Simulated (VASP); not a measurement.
# Density of states of Al₂Pt

Al₂Pt in the cubic space group Fm3̄m, a = 5.896 Å. Computed with PBEsol in VASP (10 × 10 × 10 k-points). The cell was relaxed with PBEsol. Zero is the Fermi level.

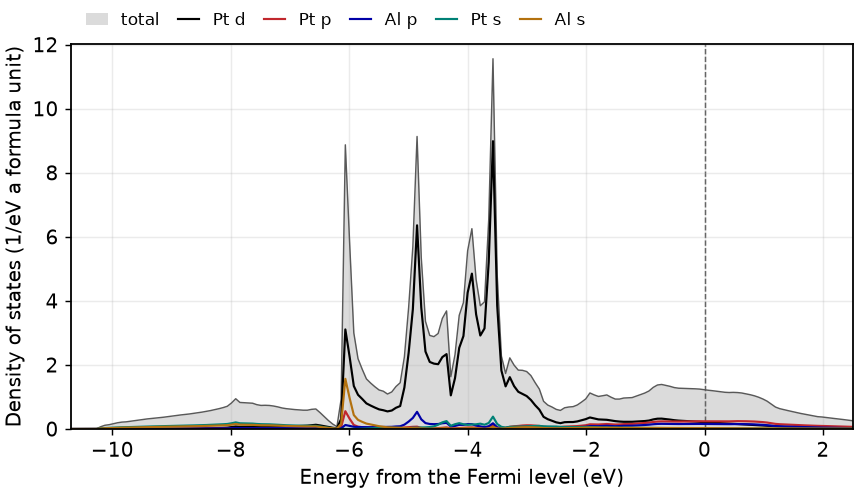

The density of states at the Fermi level is 1.2 per eV and formula unit. The filled states reach without a break from zero down to about −10.2 eV and hold 16 electrons a formula unit; taken together they are mainly Pt d (about 50 %). Of the uppermost eV alone Pt d makes up only about 20 %. Shares are parts of the total, and like the curves by orbital they count only what lies inside spheres round the atoms. No spin–orbit coupling is included, which for Pt changes the states noticeably.

Run time: 11 s on 2 MPI ranks of Intel Xeon Platinum 8488C (Sapphire Rapids), shared host (VASP, SCF and DOS, PBEsol, Al2Pt, 3 atoms, k-mesh 10×10×10, cutoff 400 eV).
